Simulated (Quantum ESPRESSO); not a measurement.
# Angle-resolved view of monolayer ScCl, part 2 of 12

Aim: the bands that angle-resolved photoemission would see on monolayer ScCl, and the vacuum level.

Quantum ESPRESSO 7.5; DFT, PBEsol, plane waves, ultrasoft GBRV pseudopotentials, scalar-relativistic.

So far. Step 2 (The crystal that the slab is cut from): The run ends at a pressure of -1.74 GPa, with forces up to 0.42 eV/Å.

## Step 3: Relaxing the atoms

System of this step: ScCl. The cell holds 4 atoms: 2 Cl and 2 Sc. Cell: a = 3.473 Å, b = 3.473 Å, c = 20.801 Å, α = 90.0°, β = 90.0°, γ = 120.0°. It derives from ScCl. How the cell was made: sheets cut from a layered crystal; 1 sheet. Regions: L1, 1 atom (1 Cl); L2, 1 atom (1 Sc); L3, 1 atom (1 Sc); rest, 1 atom (1 Cl). Vacuum lies along c.

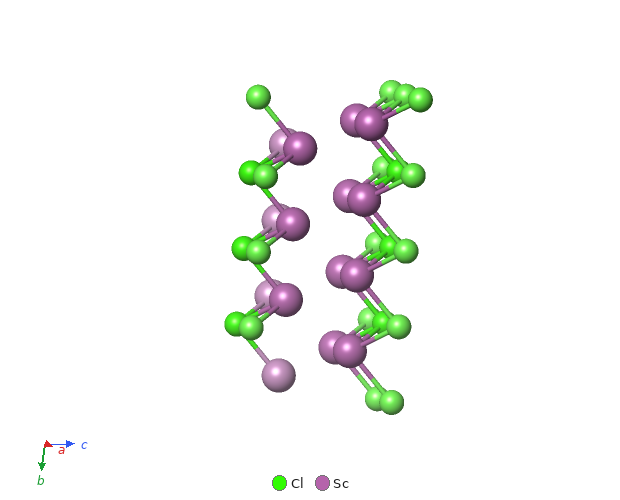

The cell of this step (chlorine green, scandium purple). 1×3×1 cells are drawn. Some periodic images of atoms are drawn too.

The cut or typed positions aren't at rest, and spectra shift with geometry, so the relaxation comes first. A dispersion term is on.

relax.in

```
&control
  calculation = 'vc-relax'
  prefix = 'pes'
  outdir = './tmp'
  pseudo_dir = './pp'
  tprnfor = .true.
  nstep = 45
  forc_conv_thr = 0.00117
/
&system
  ibrav = 0
  nat = 4
  ntyp = 2
  ecutwfc = 40.0
  ecutrho = 200.0
  occupations = 'smearing'
  nbnd = 26
  smearing = 'fd'
  degauss = 0.00147
  vdw_corr = 'dft-d3'
  dftd3_version = 4
/
&electrons
  conv_thr = 2.4e-08
  mixing_beta = 0.3
  electron_maxstep = 120
  mixing_mode = 'local-TF'
/
&ions
/
&cell
  cell_dofree = '2Dxy'
/
ATOMIC_SPECIES
Cl 35.4500 cl_pbesol_v1.4.uspp.F.UPF
Sc 44.9559 sc_pbesol_v1.uspp.F.UPF
CELL_PARAMETERS angstrom
 3.473000000 0.000000000 0.000000000
 -1.736500000 3.007706227 0.000000000
 0.000000000 0.000000000 20.801412000
ATOMIC_POSITIONS crystal
Cl 0.333333333 0.666666667 0.639447553
Sc 0.000000000 0.000000000 0.560393032
Sc 0.666666667 0.333333333 0.439606968
Cl 0.333333333 0.666666667 0.360552447
K_POINTS automatic
6 6 1 0 0 0
```

Launch:

```sh
$ OMP_NUM_THREADS=1 mpirun -n 4 pw.x -nk 4 -in relax.in > relax.out
```

Output:

```text
[banner, memory and clock lines left out]
Program PWSCF v.7.5 starts

          URL

     Message from routine setup:
     using ibrav=0 with symmetry is DISCOURAGED, use correct ibrav instead

     G-vector sticks info

     bravais-lattice index     =            0
     lattice parameter (alat)  =       6.5630  a.u.
     unit-cell volume          =    1466.3229 (a.u.)^3
     number of atoms/cell      =            4
     number of atomic types    =            2
     number of electrons       =        36.00
     number of Kohn-Sham states=           26
     kinetic-energy cutoff     =      40.0000  Ry
     charge density cutoff     =     200.0000  Ry
     scf convergence threshold =      2.4E-08
     mixing beta               =       0.3000
     number of iterations used =            8  local-TF  mixing
     energy convergence thresh.=      1.0E-04
     force convergence thresh. =      1.2E-03
     press convergence thresh. =      5.0E-01
     Exchange-correlation= SLA  PW   PSX  PSC
                           (   1   4  10   8   0   0   0)
     nstep                     =           45

     celldm(1)=   6.563019  celldm(2)=   0.000000  celldm(3)=   0.000000
     celldm(4)=   0.000000  celldm(5)=   0.000000  celldm(6)=   0.000000

     crystal axes: (cart. coord. in units of alat)
               a(1) = (   1.000000   0.000000   0.000000 )
               a(2) = (  -0.500000   0.866025   0.000000 )
               a(3) = (   0.000000   0.000000   5.989465 )

     reciprocal axes: (cart. coord. in units 2 pi/alat)
               b(1) = (  1.000000  0.577350 -0.000000 )
               b(2) = (  0.000000  1.154701  0.000000 )
               b(3) = (  0.000000 -0.000000  0.166960 )

     PseudoPot. # 1 for Cl read from file:
     ./pp/cl_pbesol_v1.4.uspp.F.UPF
     Pseudo is Ultrasoft + core correction, Zval =  7.0
     Generated by new atomic code, or converted to UPF format
     Using radial grid of  909 points,  6 beta functions with:
                l(1) =   0
                l(2) =   0
                l(3) =   1
                l(4) =   1
                l(5) =   2
                l(6) =   2
     Q(r) pseudized with  8 coefficients,  rinner =    1.300   1.300   1.300
                                                       1.300   1.300

     PseudoPot. # 2 for Sc read from file:
     ./pp/sc_pbesol_v1.uspp.F.UPF
     Pseudo is Ultrasoft + core correction, Zval = 11.0
     Generated by new atomic code, or converted to UPF format
     Using radial grid of  849 points,  6 beta functions with:
                l(1) =   0
                l(2) =   0
                l(3) =   1
                l(4) =   1
                l(5) =   2
                l(6) =   2
     Q(r) pseudized with  6 coefficients,  rinner =    1.200   1.200   1.200
                                                       1.200   1.200

     atomic species   valence    mass     pseudopotential
     Cl                7.00    35.45000     Cl( 1.00)
     Sc               11.00    44.95590     Sc( 1.00)

     12 Sym. Ops., with inversion, found ( 6 have fractional translation)

   Cartesian axes

     site n.     atom                  positions (alat units)
         1        Cl     tau(   1) = (  -0.0000000   0.5773503   3.8299487  )
         2        Sc     tau(   2) = (   0.0000000   0.0000000   3.3564545  )
         3        Sc     tau(   3) = (   0.5000000   0.2886751   2.6330106  )
         4        Cl     tau(   4) = (  -0.0000000   0.5773503   2.1595163  )

     DFT-D3 Dispersion Correction (3-body terms):
       Reference C6 values for interpolation:

         atom   Coordination number   C6
         Cl         0.000           184.69
         Cl         0.997           180.80
         Sc         0.000          3044.94
         Sc         1.863           649.01
         Sc         2.900           627.97

       Values used:

         atom   Coordination number  R0_AB[au]  C6      C8
         Cl         3.053            2.933    180.80   7543.49
         Sc         9.025            3.676    627.97  82273.04
         Sc         9.025            3.676    627.97  82273.04
         Cl         3.053            2.933    180.80   7543.49

         Molecular C6 ( Ry / a.u.^6 ) =      5827.93

     number of k points=     7  Fermi-Dirac smearing, width (Ry)=  0.0015
                       cart. coord. in units 2pi/alat
        k(    1) = (   0.0000000   0.0000000   0.0000000), wk =   0.0555556
        k(    2) = (   0.0000000   0.1924501   0.0000000), wk =   0.3333333
        k(    3) = (   0.0000000   0.3849002   0.0000000), wk =   0.3333333
        k(    4) = (   0.0000000  -0.5773503   0.0000000), wk =   0.1666667
        k(    5) = (   0.1666667   0.2886751   0.0000000), wk =   0.3333333
        k(    6) = (   0.1666667   0.4811252   0.0000000), wk =   0.6666667
        k(    7) = (   0.3333333   0.5773503   0.0000000), wk =   0.1111111

     Dense  grid:    70095 G-vectors     FFT dimensions: (  30,  30, 180)

     Smooth grid:    50109 G-vectors     FFT dimensions: (  27,  27, 160)

     Check: negative core charge=   -0.000002

     Initial potential from superposition of free atoms

     starting charge      35.9955, renormalised to      36.0000

     negative rho (up, down):  3.110E-02 0.000E+00
     Starting wfcs are   34 randomized atomic wfcs

     per-process dynamical memory:    65.1 Mb

     Self-consistent Calculation

     iteration #  1     ecut=    40.00 Ry     beta= 0.30
     Davidson diagonalization with overlap
     ethr =  1.00E-02,  avg # of iterations =  2.0

     Threshold (ethr) on eigenvalues was too large:
     Diagonalizing with lowered threshold

     Davidson diagonalization with overlap
     ethr =  3.35E-04,  avg # of iterations =  3.6

     negative rho (up, down):  3.060E-02 0.000E+00

     total energy              =    -255.39907064 Ry
     estimated scf accuracy    <       0.16471688 Ry

     iteration #  2     ecut=    40.00 Ry     beta= 0.30
     Davidson diagonalization with overlap
     ethr =  4.58E-04,  avg # of iterations =  1.0

     negative rho (up, down):  3.076E-02 0.000E+00

     total energy              =    -255.35053536 Ry
     estimated scf accuracy    <       0.12954324 Ry

     iteration #  3     ecut=    40.00 Ry     beta= 0.30
     Davidson diagonalization with overlap
     ethr =  3.60E-04,  avg # of iterations =  3.3

     negative rho (up, down):  3.012E-02 0.000E+00

     total energy              =    -255.36922262 Ry
     estimated scf accuracy    <       0.02550564 Ry

     iteration #  4     ecut=    40.00 Ry     beta= 0.30
     Davidson diagonalization with overlap
[...]
2        Sc     tau(   2) = (   0.0000000   0.0000000   3.3556422  )
         3        Sc     tau(   3) = (   0.4910081   0.2834836   2.6338228  )
         4        Cl     tau(   4) = (  -0.0000000   0.5669673   2.1735775  )

     DFT-D3 Dispersion Correction (3-body terms):
       Reference C6 values for interpolation:

         atom   Coordination number   C6
         Cl         0.000           184.69
         Cl         0.997           180.80
         Sc         0.000          3044.94
         Sc         1.863           649.01
         Sc         2.900           627.97

       Values used:

         atom   Coordination number  R0_AB[au]  C6      C8
         Cl         3.140            2.933    180.80   7543.49
         Sc         9.574            3.676    627.97  82273.04
         Sc         9.574            3.676    627.97  82273.04
         Cl         3.140            2.933    180.80   7543.49

         Molecular C6 ( Ry / a.u.^6 ) =      5827.93

     number of k points=     7  Fermi-Dirac smearing, width (Ry)=  0.0015
                       cart. coord. in units 2pi/alat
        k(    1) = (   0.0000000   0.0000000   0.0000000), wk =   0.0555556
        k(    2) = (   0.0000000   0.1959745   0.0000000), wk =   0.3333333
        k(    3) = (   0.0000000   0.3919489   0.0000000), wk =   0.3333333
        k(    4) = (  -0.0000000  -0.5879234   0.0000000), wk =   0.1666667
        k(    5) = (   0.1697189   0.2939617   0.0000000), wk =   0.3333333
        k(    6) = (   0.1697189   0.4899362   0.0000000), wk =   0.6666667
        k(    7) = (   0.3394377   0.5879234   0.0000000), wk =   0.1111111

     Dense  grid:    67707 G-vectors     FFT dimensions: (  30,  30, 180)

     Smooth grid:    48129 G-vectors     FFT dimensions: (  27,  27, 160)

     Check: negative core charge=   -0.000002

     Initial potential from superposition of free atoms

     starting charge      35.9955, renormalised to      36.0000

[...]
Starting wfcs are   34 randomized atomic wfcs

     per-process dynamical memory:    64.9 Mb

     Self-consistent Calculation

[...]
c_bands:  1 eigenvalues not converged
[...]
total energy              =    -255.37397249 Ry
[...]
iteration # 12     ecut=    40.00 Ry     beta= 0.30
     Davidson diagonalization with overlap
     ethr =  6.04E-08,  avg # of iterations =  1.4

[...]
total energy              =    -255.37396938 Ry
     estimated scf accuracy    <       0.00001759 Ry

     iteration # 13     ecut=    40.00 Ry     beta= 0.30
     Davidson diagonalization with overlap
     ethr =  4.89E-08,  avg # of iterations =  2.3

[...]
total energy              =    -255.37397186 Ry
     estimated scf accuracy    <       0.00000042 Ry

     iteration # 14     ecut=    40.00 Ry     beta= 0.30
     Davidson diagonalization with overlap
     ethr =  1.17E-09,  avg # of iterations =  4.1

     negative rho (up, down):  2.920E-02 0.000E+00

     total energy              =    -255.37397207 Ry
     estimated scf accuracy    <       0.00000008 Ry

     iteration # 15     ecut=    40.00 Ry     beta= 0.30
     Davidson diagonalization with overlap
     ethr =  2.13E-10,  avg # of iterations =  3.1

     negative rho (up, down):  2.921E-02 0.000E+00

     total energy              =    -255.37397216 Ry
     estimated scf accuracy    <       0.00000003 Ry

     iteration # 16     ecut=    40.00 Ry     beta= 0.30
     Davidson diagonalization with overlap
     ethr =  9.65E-11,  avg # of iterations =  4.1

     negative rho (up, down):  2.920E-02 0.000E+00

     total energy              =    -255.37397218 Ry
     estimated scf accuracy    <       0.00000005 Ry

     iteration # 17     ecut=    40.00 Ry     beta= 0.30
     Davidson diagonalization with overlap
     ethr =  9.65E-11,  avg # of iterations =  2.1

     negative rho (up, down):  2.920E-02 0.000E+00

     total energy              =    -255.37397217 Ry
     estimated scf accuracy    <          7.1E-09 Ry

     iteration # 18     ecut=    40.00 Ry     beta= 0.30
     Davidson diagonalization with overlap
     ethr =  1.98E-11,  avg # of iterations =  3.9

     negative rho (up, down):  2.920E-02 0.000E+00

     total energy              =    -255.37397218 Ry
     estimated scf accuracy    <          1.0E-09 Ry

     iteration # 19     ecut=    40.00 Ry     beta= 0.30
     Davidson diagonalization with overlap
     ethr =  2.80E-12,  avg # of iterations =  3.3

     negative rho (up, down):  2.920E-02 0.000E+00

     End of self-consistent calculation

          k = 0.0000 0.0000 0.0000 (  6091 PWs)   bands (ev):

[...]
3.1043   4.0898

          k = 0.0000 0.1960 0.0000 (  6087 PWs)   bands (ev):

[...]
3.4082   4.0609

          k = 0.0000 0.3919 0.0000 (  6049 PWs)   bands (ev):

[...]
3.9136   4.4438

          k =-0.0000-0.5879 0.0000 (  6006 PWs)   bands (ev):

[...]
4.4340   4.5297

          k = 0.1697 0.2940 0.0000 (  6053 PWs)   bands (ev):

[...]
-15.8527 -15.8502  -4.7559  -4.7119  -4.5819  -4.4249  -3.6108  -3.5700
    -0.5408   0.7522   1.2102   2.6261   2.6459   2.7097   3.2189   3.8993
     3.9381   4.1824

          k = 0.1697 0.4899 0.0000 (  6017 PWs)   bands (ev):

   -48.5174 -48.5046 -27.4086 -27.3926 -27.3002 -27.2484 -27.2143 -27.1827
   -15.6286 -15.6271  -5.4066  -5.3801  -4.2513  -4.2143  -4.0528  -4.0198
     0.0759   0.6945   0.7706   2.3126   2.9249   3.4730   3.7335   4.3058
     4.3552   4.5920

          k = 0.3394 0.5879 0.0000 (  6024 PWs)   bands (ev):

   -48.5078 -48.5078 -27.3826 -27.3595 -27.3595 -27.3020 -27.2011 -27.2011
   -15.5523 -15.5505  -5.1039  -5.1039  -4.8086  -4.8086  -4.1562  -4.1163
     0.3922   0.7247   0.7247   3.0486   3.0486   3.2820   3.8267   3.8267
     4.1377   5.0096

     the Fermi energy is     0.7634 ev

!    total energy              =    -255.37397218 Ry
     estimated scf accuracy    <          2.7E-10 Ry
     smearing contrib. (-TS)   =      -0.00136162 Ry
     internal energy E=F+TS    =    -255.37261055 Ry

     The total energy is F=E-TS. E is the sum of the following terms:
     one-electron contribution =   -1342.91913510 Ry
     hartree contribution      =     672.05364288 Ry
     xc contribution           =     -45.22040467 Ry
     ewald contribution        =     460.77447160 Ry
     DFT-D3 Dispersion         =      -0.06118526 Ry

     convergence has been achieved in  19 iterations

     negative rho (up, down):  2.920E-02 0.000E+00

     Forces acting on atoms (cartesian axes, Ry/au):

     atom    1 type  1   force =     0.00000000    0.00000000    0.00080612
     atom    2 type  2   force =    -0.00000000    0.00000000   -0.00044895
     atom    3 type  2   force =     0.00000000    0.00000000    0.00044895
     atom    4 type  1   force =     0.00000000    0.00000000   -0.00080612

     Total force =     0.001305     Total SCF correction =     0.000027

     Computing stress (Cartesian axis) and pressure

     negative rho (up, down):  2.920E-02 0.000E+00
          total   stress  (Ry/bohr**3)                   (kbar)     P=        0.15
   0.00000069   0.00000000   0.00000000            0.10        0.00        0.00
   0.00000000   0.00000069   0.00000000            0.00        0.10        0.00
  -0.00000000  -0.00000000   0.00000164           -0.00       -0.00        0.24

     XML data file, charge density, pseudopotentials, collected wavefunctions

                                        0.00s GPU  (     929 calls)

Note: The following floating-point exceptions are signalling: IEEE_UNDERFLOW_FLAG IEEE_DENORMAL
Note: The following floating-point exceptions are signalling: IEEE_UNDERFLOW_FLAG IEEE_DENORMAL
Note: The following floating-point exceptions are signalling: IEEE_UNDERFLOW_FLAG IEEE_DENORMAL
Note: The following floating-point exceptions are signalling: IEEE_UNDERFLOW_FLAG IEEE_DENORMAL
```

The job ended after 1.9 min (4 MPI ranks of Intel Xeon 6975P-C (Granite Rapids), shared host; 7.5 min of CPU time).

The steps of the relaxation:

```
step  energy less that of the first step (eV)  largest force (eV/Å)  volume (Å³)
   1                                   0.0000                0.4633       217.29
   2                                  -0.0198                0.3436       216.32
   3                                  -0.0337                0.2207       215.20
   4                                  -0.0442                0.1354       213.52
   5                                  -0.0480                0.2121       212.13
   6                                  -0.0509                0.1945       211.00
   7                                  -0.0537                0.0900       209.77
   8                                  -0.0543                0.0208       209.54
   9                                  -0.0527                0.0207       209.54
```

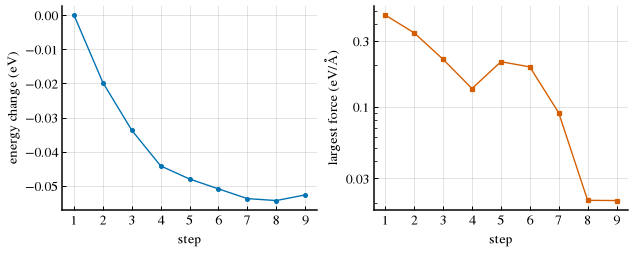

Energy and largest force along the relaxation.

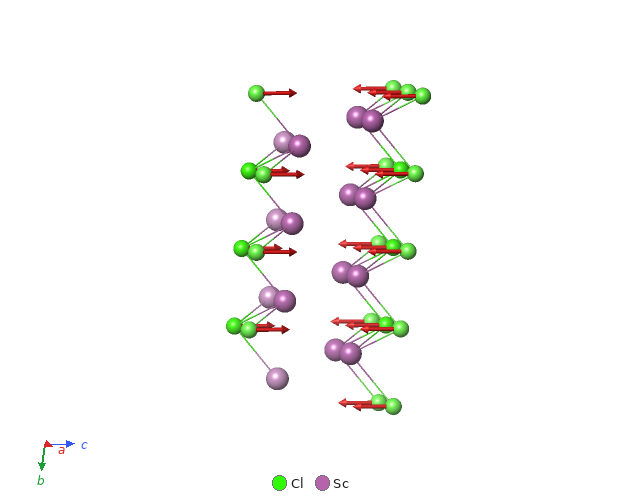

Displacements in the relaxation, exaggerated, measured against the changing cell; the longest in the cell stands for 0.05 Å. 1×3×1 cells are drawn. Some periodic images of atoms are drawn too.

```
cell as run  before  after  change
      a (Å)   3.473  3.411  -1.8 %
      b (Å)   3.473  3.411  -1.8 %
```

The atoms that moved most (Å, along periodic axes as changes of fractional coordinates times the final cell, across vacuum about the mean position):

```
atom     dx     dy      dz  length
 Cl4  0.000  0.000   0.049   0.049
 Cl1  0.000  0.000  -0.049   0.049
```

The relaxed structure:

```cif
data_structure
_symmetry_space_group_name_H-M 'P 1'
_symmetry_Int_Tables_number 1
_cell_length_a 3.4105
_cell_length_b 3.4105
_cell_length_c 20.8014
_cell_angle_alpha 90.000
_cell_angle_beta 90.000
_cell_angle_gamma 120.000
_cell_volume 209.54
loop_
_atom_site_label
_atom_site_type_symbol
_atom_site_fract_x
_atom_site_fract_y
_atom_site_fract_z
_atom_site_occupancy
Cl1 Cl 0.33333 0.66667 0.63710 1
Sc2 Sc 0.00000 0.00000 0.56026 1
Sc3 Sc 0.66667 0.33333 0.43974 1
Cl4 Cl 0.33333 0.66667 0.36290 1
```

This step gave:

- free energy: -3474.5399 eV
- Fermi energy: 0.7634 eV
- pressure: 0.015 GPa

The relaxation ends with a largest force of 0.021 eV/Å.

[end of part 2 of 12]

[Logs are printed without paths, hosts, clocks, repeated set-up lines and the standing remarks that a program may print on its own settings, such as how far it seeks lower states.]

[Hosts, paths, dates, database ids (printed as entryN), source tags and the programs' standing remarks are cut or masked in the printed files.]

[Maps of the electrostatic potential energy from the unnamed code leave out the sawtooth potential of an applied field or a dipole correction, so their vacuum need not be flat; work functions include it.]
